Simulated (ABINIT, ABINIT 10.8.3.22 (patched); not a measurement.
# H (I4/mmm): G0W0 with ABINIT, start to end

Wanted: ground state, empty states, screening and self-energy for H (I4/mmm).

Main program and level: ABINIT 10.8.3.22 (patched build); PBEsol and many-body steps on it, plane waves.

**1. Starting point**

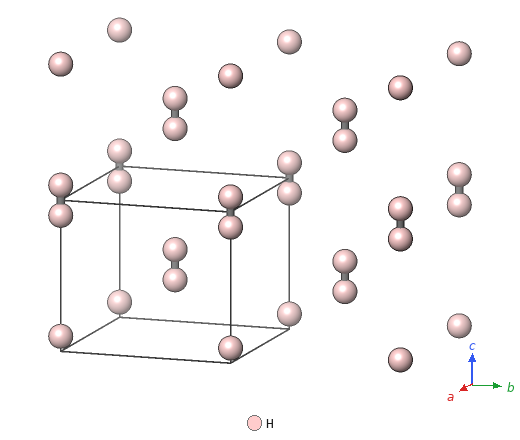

The starting structure, seen slightly off an axis (hydrogen pink). 1×2×2 cells are drawn. This picture shows the conventional cell, with its axes. Bonds to atoms that aren't drawn are left out. Some periodic images of atoms are drawn too.

The cell and positions are those that the Materials Project relaxed with its own functionals (PBE, PBE+U or r2SCAN), kept fixed.

**2. Ground state**

This step: ABINIT 10.8.3.22 (patched build); DFT, PBEsol, plane waves, norm-conserving pseudopotentials.

The ground-state density comes first.

run.abi reads:

```
acell 3*1.0 Angstrom
rprim 
  -2.159025810000 2.159025810000 1.853359060000
  2.159025810000 -2.159025810000 1.853359060000
  2.159025810000 2.159025810000 -1.853359060000
ntypat 1
znucl 1
natom 2
typat 1 1
xred 
  0.899945560000 0.899945560000 0.000000000000
  0.100054440000 0.100054440000 0.000000000000
pp_dirpath "pseudos"
pseudos "H.upf"
ecut 32
ngkpt 8 8 8
nshiftk 1
shiftk 0 0 0
kptopt 1
chksymbreak 0
nband 6
occopt 1
tolvrs 1e-10
nstep 60
prtwf 0
optforces 0
optstress 0
indata_prefix "in"
outdata_prefix "out"
tmpdata_prefix "tmp"
```

Command:

```
> abinit run.abi > log
```

Numbers of over 12 decimals in the logs are rounded to 6 here.

Output:

```text
.Version 10.8.3.22 of ABINIT. v10.8.2 released Aug 2026.

 Symmetries : space group I4/m m m (#139); Bravais tI (body-center tetrag.)
================================================================================
 Values of the parameters that define the memory need of the present run
     intxc =       0    ionmov =       0      iscf =       7    lmnmax =       3
     lnmax =       3     mgfft =      36  mpssoang =       2    mqgrid =    3001
     natom =       2  nloc_mem =       1    nspden =       1   nspinor =       1
    nsppol =       1      nsym =      16    n1xccc =       0    ntypat =       1
    occopt =       1   xclevel =       2
-    mband =           6        mffmem =           1         mkmem =          59
       mpw =        2029          nfft =       46656          nkpt =          59
================================================================================
  Rough estimation (10% accuracy) of disk space for files :
================================================================================

--------------------------------------------------------------------------------
------------- Echo of variables that govern the present computation ------------
--------------------------------------------------------------------------------
 -outvars: echo values of preprocessed input variables --------
            acell      1.8897261259E+00  1.8897261259E+00  1.8897261259E+00 Bohr

      chksymbreak           0
             ecut      3.20000000E+01 Hartree
-          fftalg         112

              ixc     -116133
              kpt      0.00000000E+00  0.00000000E+00  0.00000000E+00
                       1.25000000E-01  0.00000000E+00  0.00000000E+00
                       2.50000000E-01  0.00000000E+00  0.00000000E+00
                       3.75000000E-01  0.00000000E+00  0.00000000E+00
                       5.00000000E-01  0.00000000E+00  0.00000000E+00
                       1.25000000E-01  1.25000000E-01  0.00000000E+00
                       2.50000000E-01  1.25000000E-01  0.00000000E+00
                       3.75000000E-01  1.25000000E-01  0.00000000E+00
                       5.00000000E-01  1.25000000E-01  0.00000000E+00
   [... 39 further rows ...]
                       5.00000000E-01  5.00000000E-01  2.50000000E-01
                      -3.75000000E-01  5.00000000E-01  2.50000000E-01
                       outvar_i_n : Printing only first  50 k-points.
         kptrlatt        8    0    0      0    8    0      0    0    8
          kptrlen      5.39977256E+01
P           mkmem          59
            natom           2
            nband           6
            ngfft          36      36      36
             nkpt          59
            nstep          60
             nsym          16
           ntypat           1
              occ      2.000000  0.000000  0.000000  0.000000  0.000000  0.000000
        optforces           0
        optstress           0
            prtwf           0
            rprim     -2.1590258100E+00  2.1590258100E+00  1.8533590600E+00
[...]
spgroup         139

           tolvrs      1.00000000E-10

             xred      8.9994556000E-01  8.9994556000E-01 -3.2122723544E-18
[...]
znucl        1.00000

================================================================================

 chkinp: Checking input parameters for consistency.

================================================================================
== DATASET  1 ==================================================================
-   mpi_nproc: 1, omp_nthreads: -1 (-1 if OMP is not activated)

--- !DatasetInfo
iteration_state: {dtset: 1, }
dimensions: {natom: 2, nkpt: 59, mband: 6, nsppol: 1, nspinor: 1, nspden: 1, mpw: 2029, }
cutoff_energies: {ecut:  32.0, pawecutdg:  -1.0, }
electrons: {nelect:   2.00000000E+00, charge:   0.00000000E+00, occopt:   1.00000000E+00, tsmear:   1.00000000E-02, }

 Real(R)+Recip(G) space primitive vectors, cartesian coordinates (Bohr,Bohr^-1):
 R(1)= -4.0799675  4.0799675  3.5023410  G(1)=  0.0000000  0.1225500  0.1427617
 R(2)=  4.0799675 -4.0799675  3.5023410  G(2)=  0.1225500  0.0000000  0.1427617
 R(3)=  4.0799675  4.0799675 -3.5023410  G(3)=  0.1225500  0.1225500  0.0000000
 Unit cell volume ucvol=  2.3320176E+02 bohr^3
 Angles (23,13,12)=  1.05619281E+02  1.05619281E+02  1.17484728E+02 degrees

 getcut: wavevector=  0.0000  0.0000  0.0000  ngfft=  36  36  36
         ecut(hartree)=     32.000   => boxcut(ratio)=   2.09487

--- Pseudopotential description ------------------------------------------------
- H Generated using ONCVPSP code by D. R. Hamann
-  1.00000   1.00000  180301                  znucl, zion, pspdat
12 -116133 1 -1 1180                          pspcod,pspxc,lmax,lloc,mmax
     nproj     2     1
  pspatm : epsatm=    0.35585368
         --- l  ekb(1:nproj) -->
             0   -1.674911   -0.523609
             1   -0.494138
 pspatm: atomic psp has been read  and splines computed

   1.42341470E+00                                ecore*ucvol(ha*bohr**3)
--------------------------------------------------------------------------------

_setup2: Arith. and geom. avg. npw (full set) are    2016.381    2016.367

================================================================================

--- !BeginCycle
iteration_state: {dtset: 1, }
solver: {iscf: 7, nstep: 60, nline: 4, wfoptalg: 0, }
tolerances: {tolvrs: 1.00E-10, }

     iter   Etot(hartree)      deltaE(h)  residm     vres2
 ETOT  1  -1.140296    -1.140E+00 1.198E-02 7.362E+01
 ETOT  2  -1.147400    -7.104E-03 7.461E-05 3.785E+00
 ETOT  3  -1.147435    -3.460E-05 4.847E-05 3.101E-01
 ETOT  4  -1.147439    -4.145E-06 2.757E-05 4.804E-03
 ETOT  5  -1.147439    -6.965E-08 1.615E-05 6.870E-05
 ETOT  6  -1.147439    -7.610E-10 8.895E-06 1.260E-06
 ETOT  7  -1.147439    -7.262E-12 5.019E-06 6.602E-08
 ETOT  8  -1.147439    -6.259E-13 2.742E-06 9.761E-10
 ETOT  9  -1.147439    -1.288E-14 1.539E-06 2.664E-11

 At SCF step    9       vres2   =  2.66E-11 < tolvrs=  1.00E-10 =>converged.

--- !ResultsGS
iteration_state: {dtset: 1, }
comment   : Summary of ground state results
lattice_vectors:
- [ -4.0799675,   4.0799675,   3.5023410, ]
- [  4.0799675,  -4.0799675,   3.5023410, ]
- [  4.0799675,   4.0799675,  -3.5023410, ]
lattice_lengths: [   6.74972,    6.74972,    6.74972, ]
lattice_angles: [105.619, 105.619, 117.485, ] # degrees, (23, 13, 12)
lattice_volume:   2.3320176E+02
convergence: {deltae: -1.288E-14, res2:  2.664E-11, residm:  1.539E-06, diffor:  0.000E+00, }
etotal    :  -1.14743899E+00
entropy   :   0.00000000E+00
fermie    :  -3.27132083E-01
cartesian_stress_tensor: null
pressure_GPa: null
xred      :
- [  8.9995E-01,   8.9995E-01,  -3.2123E-18,  H]
- [  1.0005E-01,   1.0005E-01,  -3.5714E-19,  H]
cartesian_forces: null
force_length_stats: {min: null, max: null, mean: null, }

 Integrated electronic density in atomic spheres:
 ------------------------------------------------
 Atom  Sphere_radius  Integrated_density
    1        2.00000          1.49016409
    2        2.00000          1.49016409
================================================================================

 ----iterations are completed or convergence reached----

 Mean square residual over all n,k,spin=   52.467E-10; max=  15.394E-07
 reduced coordinates (array xred) for    2 atoms
       0.899945560000      0.899945560000     -0.000000000000
       0.100054440000      0.100054440000     -0.000000000000
 rms dE/dt=  0.0000E+00; max dE/dt=  0.0000E+00; dE/dt below (all hartree)
    1       0.000000000000      0.000000000000      0.000000000000
    2       0.000000000000      0.000000000000      0.000000000000

 cartesian coordinates (angstrom) at end:
    1     -0.000000     0.000000     3.335845
    2     -0.000000    -0.000000     0.370874
 length scales=  1.889726125908  1.889726125908  1.889726125908 bohr
              =  1.000000000000  1.000000000000  1.000000000000 angstroms
 prteigrs : about to open file out_EIG
 Fermi (or HOMO) energy (hartree) =  -0.32713   Average Vxc (hartree)=  -0.15907
 Eigenvalues (hartree) for nkpt=  59  k points:
 kpt#   1, nband=  6, wtk=  0.00195, kpt=  0.0000  0.0000  0.0000 (reduced coord)
  -0.36881    0.10771    0.26006    0.39869    0.39869    0.48380
 prteigrs : prtvol=0 or 1, do not print more k-points.

--- !EnergyTerms
iteration_state     : {dtset: 1, }
comment             : Components of total free energy in Hartree
kinetic             :  1.09823837846094E+00
hartree             :  4.62748105897166E-01
xc                  : -6.67194485327845E-01
Ewald energy        : -2.05833199613737E-01
psp_core            :  6.10379052992845E-03
local_psp           : -1.64697654108780E+00
non_local_psp       : -1.94525042051781E-01
total_energy        : -1.14743899319312E+00
total_energy_eV     : -3.12234056374776E+01
band_energy         : -6.81874575089940E-01

== END DATASET(S) ==============================================================
================================================================================

 -outvars: echo values of variables after computation  --------
           etotal     -1.1474389932E+00
            nband           6
             nkpt          59
          spgroup         139
 [... the other variables as echoed above ...]

 Calculation completed.
```

Elapsed: 13 s, on 1 MPI rank of Intel Xeon 6975P-C (Granite Rapids), shared host; peak memory 0.08 GiB.

Numbers from this step:

```
total energy               : -31.22 eV
gap                        : 9.439 eV
k of the valence top       : 0.5, 0.5, 0.5
k of the conduction bottom : 0.5, 0, 0
least direct gap           : 9.657 eV
```

The gap is indirect, with the least direct gap 0.22 eV higher.

**3. Bands along the symmetry lines**

Levels along a band path, at the cheap level, show where the edges lie and whether the meshes to come will hold them.

run.abi reads:

```
acell 3*1.0 Angstrom
rprim 
  -2.159025810000 2.159025810000 1.853359060000
  2.159025810000 -2.159025810000 1.853359060000
  2.159025810000 2.159025810000 -1.853359060000
ntypat 1
znucl 1
natom 2
typat 1 1
xred 
  0.899945560000 0.899945560000 0.000000000000
  0.100054440000 0.100054440000 0.000000000000
pp_dirpath "pseudos"
pseudos "H.upf"
ecut 32
iscf -2
irdden 1
kptopt 0
nkpt 67
kpt 
  0.00000000 0.00000000 0.00000000
  0.00000000 0.00000000 0.06250000
  0.00000000 0.00000000 0.12500000
  0.00000000 0.00000000 0.18750000
  0.00000000 0.00000000 0.25000000
  0.00000000 0.00000000 0.31250000
  0.00000000 0.00000000 0.37500000
  0.00000000 0.00000000 0.43750000
  -0.00000000 0.00000000 0.50000000
  -0.06250000 0.06250000 0.50000000
  -0.12500000 0.12500000 0.50000000
  -0.18750000 0.18750000 0.50000000
  -0.25000000 0.25000000 0.50000000
  -0.31250000 0.31250000 0.50000000
  -0.37500000 0.37500000 0.50000000
  -0.43750000 0.43750000 0.50000000
  -0.50000000 0.50000000 0.50000000
  -0.43750000 0.43750000 0.43750000
  -0.37500000 0.37500000 0.37500000
  -0.31250000 0.31250000 0.31250000
  -0.25000000 0.25000000 0.25000000
  -0.18750000 0.18750000 0.18750000
  -0.12500000 0.12500000 0.12500000
  -0.06250000 0.06250000 0.06250000
  0.00000000 0.00000000 0.00000000
  0.05427785 0.05427785 -0.05427785
  0.10855571 0.10855571 -0.10855571
  0.16283357 0.16283357 -0.16283357
  0.21711142 0.21711142 -0.21711142
  0.27138927 0.27138927 -0.27138927
  0.32566713 0.32566713 -0.32566713
  0.37994499 0.37994499 -0.37994499
  0.43422284 0.43422284 -0.43422284
  -0.43422284 0.56577716 0.43422284
  -0.44244499 0.55755502 0.44244499
  -0.45066713 0.54933287 0.45066713
  -0.45888927 0.54111073 0.45888927
  -0.46711142 0.53288858 0.46711142
  -0.47533357 0.52466643 0.47533357
  -0.48355571 0.51644429 0.48355571
  -0.49177785 0.50822214 0.49177785
  -0.50000000 0.50000000 0.50000000
  0.00000000 0.00000000 0.50000000
  0.03125000 0.03125000 0.46875000
  0.06250000 0.06250000 0.43750000
  0.09375000 0.09375000 0.40625000
  0.12500000 0.12500000 0.37500000
  0.15625000 0.15625000 0.34375000
  0.18750000 0.18750000 0.31250000
  0.21875000 0.21875000 0.28125000
  0.25000000 0.25000000 0.25000000
  0.21875000 0.28125000 0.21875000
  0.18750000 0.31250000 0.18750000
  0.15625000 0.34375000 0.15625000
  0.12500000 0.37500000 0.12500000
  0.09375000 0.40625000 0.09375000
  0.06250000 0.43750000 0.06250000
  0.03125000 0.46875000 0.03125000
  0.00000000 0.50000000 0.00000000
  0.00000000 0.43750000 0.00000000
  0.00000000 0.37500000 0.00000000
  0.00000000 0.31250000 0.00000000
  0.00000000 0.25000000 0.00000000
  0.00000000 0.18750000 0.00000000
  0.00000000 0.12500000 0.00000000
  0.00000000 0.06250000 0.00000000
  0.00000000 0.00000000 0.00000000
istwfk *1
nband 8
nbdbuf 2
tolwfr 1e-08
nstep 40
prtwf 0
prtvol 0
indata_prefix "in"
outdata_prefix "out"
tmpdata_prefix "tmp"
```

Command:

```
> abinit run.abi > log
```

Output:

```text
.Version 10.8.3.22 of ABINIT. v10.8.2 released Aug 2026.

 Symmetries : space group I4/m m m (#139); Bravais tI (body-center tetrag.)
[... echo of the input left out ...]
== DATASET  1 ==================================================================
-   mpi_nproc: 1, omp_nthreads: -1 (-1 if OMP is not activated)

--- !DatasetInfo
iteration_state: {dtset: 1, }
dimensions: {natom: 2, nkpt: 67, mband: 8, nsppol: 1, nspinor: 1, nspden: 1, mpw: 2041, }
cutoff_energies: {ecut:  32.0, pawecutdg:  -1.0, }
electrons: {nelect:   2.00000000E+00, charge:   0.00000000E+00, occopt:   1.00000000E+00, tsmear:   1.00000000E-02, }

 Real(R)+Recip(G) space primitive vectors, cartesian coordinates (Bohr,Bohr^-1):
 R(1)= -4.0799675  4.0799675  3.5023410  G(1)=  0.0000000  0.1225500  0.1427617
 R(2)=  4.0799675 -4.0799675  3.5023410  G(2)=  0.1225500  0.0000000  0.1427617
 R(3)=  4.0799675  4.0799675 -3.5023410  G(3)=  0.1225500  0.1225500  0.0000000
 Unit cell volume ucvol=  2.3320176E+02 bohr^3
 Angles (23,13,12)=  1.05619281E+02  1.05619281E+02  1.17484728E+02 degrees

 getcut: wavevector=  0.0000  0.0000  0.0000  ngfft=  36  36  36
         ecut(hartree)=     32.000   => boxcut(ratio)=   2.09487

--- Pseudopotential description ------------------------------------------------
- H Generated using ONCVPSP code by D. R. Hamann
-  1.00000   1.00000  180301                  znucl, zion, pspdat
12 -116133 1 -1 1180                          pspcod,pspxc,lmax,lloc,mmax
     nproj     2     1
  pspatm : epsatm=    0.35585368
         --- l  ekb(1:nproj) -->
             0   -1.674911   -0.523609
             1   -0.494138
 pspatm: atomic psp has been read  and splines computed

--------------------------------------------------------------------------------

================================================================================
 prteigrs : about to open file out_EIG
 Non-SCF case, kpt    1 (  0.00000  0.00000  0.00000), residuals and eigenvalues=
  4.47E-09  3.94E-09  4.71E-09  3.05E-09  5.25E-09  1.58E-09  1.15E-08  1.27E-07
 -3.6881E-01  1.0771E-01  2.6006E-01  3.9869E-01  3.9869E-01  4.8380E-01
  5.1186E-01  5.6599E-01
 Non-SCF case, kpt    2 (  0.00000  0.00000  0.06250), residuals and eigenvalues=
  2.53E-10  7.52E-10  2.72E-09  9.79E-10  6.86E-09  2.66E-09  8.53E-09  7.63E-07
 -3.6796E-01  1.0554E-01  2.5776E-01  3.7934E-01  3.9973E-01  5.0121E-01
  5.0560E-01  5.5199E-01
 Non-SCF case, kpt    3 (  0.00000  0.00000  0.12500), residuals and eigenvalues=
  6.34E-09  6.04E-10  1.25E-09  2.02E-09  8.30E-09  3.31E-09  7.98E-08  1.86E-05
 -3.6550E-01  9.9196E-02  2.5153E-01  3.4445E-01  4.0255E-01  4.9050E-01
[...]
Non-SCF case, kpt   66 (  0.00000  0.06250  0.00000), residuals and eigenvalues=
[...]
-3.6769E-01  1.0316E-01  2.6093E-01  3.8773E-01  3.9848E-01  4.9310E-01
  5.0598E-01  5.3875E-01
 Non-SCF case, kpt   67 (  0.00000  0.00000  0.00000), residuals and eigenvalues=
[...]
-3.6881E-01  1.0771E-01  2.6006E-01  3.9869E-01  3.9869E-01  4.8380E-01
  5.1186E-01  5.6599E-01

--- !ResultsGS
iteration_state: {dtset: 1, }
comment   : Summary of ground state results
lattice_vectors:
- [ -4.0799675,   4.0799675,   3.5023410, ]
- [  4.0799675,  -4.0799675,   3.5023410, ]
- [  4.0799675,   4.0799675,  -3.5023410, ]
lattice_lengths: [   6.74972,    6.74972,    6.74972, ]
lattice_angles: [105.619, 105.619, 117.485, ] # degrees, (23, 13, 12)
lattice_volume:   2.3320176E+02
convergence: {deltae:  0.000E+00, res2:  0.000E+00, residm:  9.937E-09, diffor:  0.000E+00, }
etotal    :  -1.14743899E+00
entropy   :   0.00000000E+00
fermie    :  -3.27132083E-01
cartesian_stress_tensor: null
pressure_GPa: null
xred      :
- [  8.9995E-01,   8.9995E-01,  -3.2123E-18,  H]
- [  1.0005E-01,   1.0005E-01,  -3.5714E-19,  H]
cartesian_forces: null
force_length_stats: {min: null, max: null, mean: null, }

 Integrated electronic density in atomic spheres:
 ------------------------------------------------
 Atom  Sphere_radius  Integrated_density
    1        2.00000          1.49016409
    2        2.00000          1.49016409
================================================================================

 ----iterations are completed or convergence reached----

 Mean square residual over all n,k,spin=   31.497E-10; max=  99.370E-10
 reduced coordinates (array xred) for    2 atoms
       0.899945560000      0.899945560000     -0.000000000000
       0.100054440000      0.100054440000     -0.000000000000

 cartesian coordinates (angstrom) at end:
    1     -0.000000     0.000000     3.335845
    2     -0.000000    -0.000000     0.370874
 length scales=  1.889726125908  1.889726125908  1.889726125908 bohr
              =  1.000000000000  1.000000000000  1.000000000000 angstroms
 prteigrs : about to open file out_EIG
 Eigenvalues (hartree) for nkpt=  67  k points:
 kpt#   1, nband=  8, wtk=  1.00000, kpt=  0.0000  0.0000  0.0000 (reduced coord)
[...]
kpt#   2, nband=  8, wtk=  1.00000, kpt=  0.0000  0.0000  0.0625 (reduced coord)
[...]
kpt#   3, nband=  8, wtk=  1.00000, kpt=  0.0000  0.0000  0.1250 (reduced coord)
[...]
kpt#  66, nband=  8, wtk=  1.00000, kpt=  0.0000  0.0625  0.0000 (reduced coord)
  -0.36769    0.10316    0.26093    0.38773    0.39848    0.49310    0.50598    0.53875
 kpt#  67, nband=  8, wtk=  1.00000, kpt=  0.0000  0.0000  0.0000 (reduced coord)
  -0.36881    0.10771    0.26006    0.39869    0.39869    0.48380    0.51186    0.56599

== END DATASET(S) ==============================================================
================================================================================

 -outvars: echo values of variables after computation  --------
            nband           8
             nkpt          67
          spgroup         139
 [... the other variables as echoed above ...]

 Calculation completed.
```

The job ended after 6.5 s (1 MPI rank; peak memory 0.07 GiB).

Numbers from this step:

```
gap                        : 9.437 eV
k of the valence top       : 0.4342, 0.4342, -0.4342
k of the conduction bottom : 0, 0.5, 0
least direct gap           : 9.657 eV
```

The gap is 9.437 eV, −0.002 eV from the run before at this level.

Electronic bands along the path, in eV, zero at the top of the highest filled band; v1 is the highest filled band, c1 the lowest empty one:

```tsv
point	v1	c1	c2	c3	c4
Γ	-1.14	11.83	15.98	19.75	19.75
X	-0.45	10.05	14.72	15.25	19.99
M	0.00	13.10	13.15	13.15	15.16
Γ	-1.14	11.83	15.98	19.75	19.75
Z	0.00	12.05	13.33	13.33	15.35
jump to Z0	0.00	12.05	13.33	13.33	15.35
M	0.00	13.10	13.15	13.15	15.16
jump to X	-0.45	10.05	14.72	15.25	19.99
P	-0.16	10.46	12.74	12.74	21.21
N	-0.22	9.44	14.88	16.28	16.93
Γ	-1.14	11.83	15.98	19.75	19.75
```

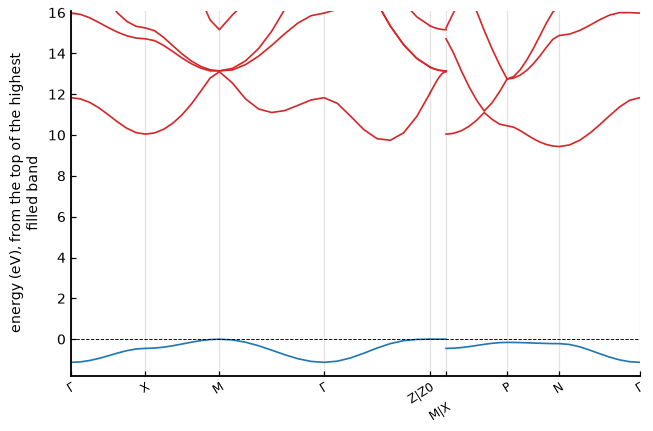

Electronic bands along the path; lines of filled and empty bands in two colours.

(Continued in part 2 of 2.)

[Paths, hosts, dates, memory and timing lines, banners, echoed tables and standing remarks are left out of the program output.]

[Logs are printed without paths, hosts, clocks, repeated set-up lines and the standing remarks that a program may print on its own settings, such as how far it seeks lower states.]

[Runs of the session that timed out or met a known fault of the program may be left out.]

[Hosts, paths, dates, database ids (printed as entryN), source tags and the programs' standing remarks are cut or masked in the printed files.]

[G0W0 gaps are taken among the corrected bands and points alone; a level outside them can change the order at an edge.]

[Where the unnamed code stands beside ABINIT at settings called matched, ABINIT's density can come from a denser mesh and the files from another edition; pairs whose starting gaps differed by over 0.03 eV were left out, so agreement reads better than it is.]
